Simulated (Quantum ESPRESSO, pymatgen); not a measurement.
# Lattice constants of HgTe: measured and computed

HgTe (space group F4̄3m, No. 216), with a = 6.447 Å, as measured (Journal de Physique 48, 247 (1987)). The cell and the atoms were relaxed at zero pressure with seven functionals in Quantum ESPRESSO.

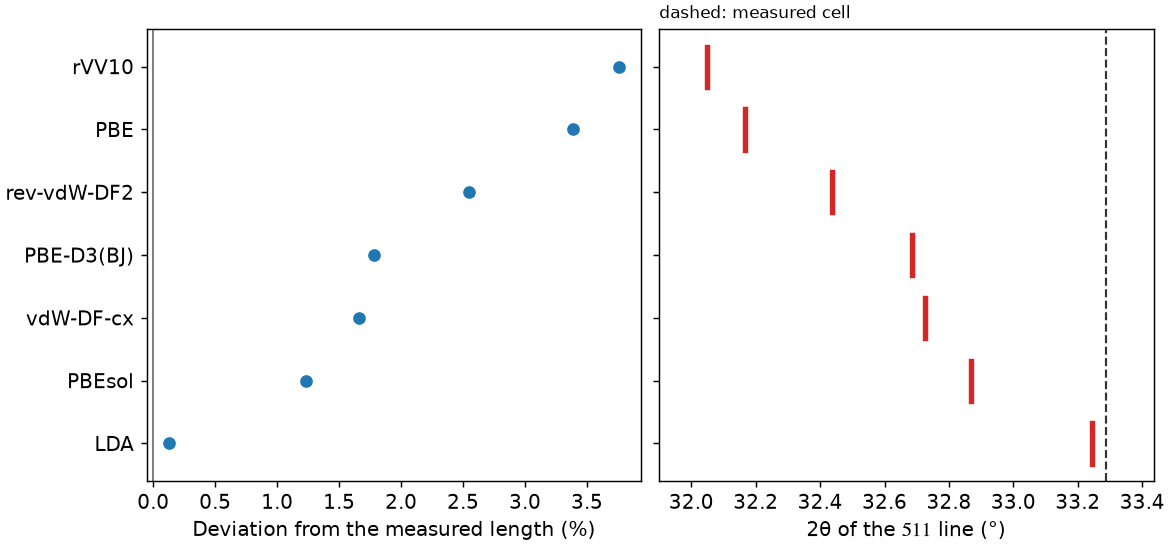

The volume deviates by +0.4 % with LDA, the smallest cell, to +11.7 % with rVV10, the largest. LDA, PBEsol and PBE follow in their usual order: LDA binds most strongly, PBE least. The dispersion correction in PBE-D3(BJ) makes the cell's volume 4.6 % smaller than with PBE alone. In a powder pattern that matters: with Mo Kα radiation (0.7107 Å) the (511) line stands at 33.29° for the measured cell and between 32.05° and 33.24° for the computed ones, a smaller cell giving the larger angle. The computed cells leave out thermal expansion and zero-point motion, which usually make a real cell slightly larger; the temperature of the measurement isn't recorded.

| functional | a (Å) | volume (%) |
| --- | --- | --- |
| measured | 6.447 |  |
| LDA | 6.455 | +0.4 |
| PBEsol | 6.527 | +3.8 |
| vdW-DF-cx | 6.554 | +5.1 |
| PBE-D3(BJ) | 6.562 | +5.5 |
| rev-vdW-DF2 | 6.611 | +7.8 |
| PBE | 6.665 | +10.5 |
| rVV10 | 6.689 | +11.7 |

Run times and hardware (HgTe), on shared hosts:

| program | run | level | atoms | k-mesh | cutoff | hardware | wall time |
| --- | --- | --- | --- | --- | --- | --- | --- |
| pymatgen | X-ray powder pattern | – | – | – | – | 3 threads of Intel Xeon at 2.80GHz (Skylake/Cascade Lake) | 4.8 s |
| Quantum ESPRESSO's pw.x | cell relaxation | PBE | 2 | 9×9×9 | 544.2 eV | 4 MPI ranks of Arm Neoverse V1 | 32 s |
| Quantum ESPRESSO's pw.x | cell relaxation | PBEsol | 2 | 9×9×9 | 544.2 eV | 4 MPI ranks of Arm Neoverse V1 | 27 s |
| Quantum ESPRESSO's pw.x | cell relaxation | LDA | 2 | 9×9×9 | 544.2 eV | 4 MPI ranks of Arm Neoverse V1 | 22 s |
| Quantum ESPRESSO's pw.x | cell relaxation | PBE-D3(BJ) | 2 | 9×9×9 | 544.2 eV | 4 MPI ranks of Arm Neoverse V1 | 30 s |
| Quantum ESPRESSO's pw.x | cell relaxation | vdW-DF-cx | 2 | 9×9×9 | 544.2 eV | 4 MPI ranks of Arm Neoverse V1 | 59 s |
| Quantum ESPRESSO's pw.x | cell relaxation | rVV10 | 2 | 9×9×9 | 544.2 eV | 4 MPI ranks of Arm Neoverse V1 | 49 s |
| Quantum ESPRESSO's pw.x | cell relaxation | rev-vdW-DF2 | 2 | 9×9×9 | 544.2 eV | 4 MPI ranks of Arm Neoverse V1 | 60 s |

[This study's Quantum ESPRESSO runs used version 7.5.]
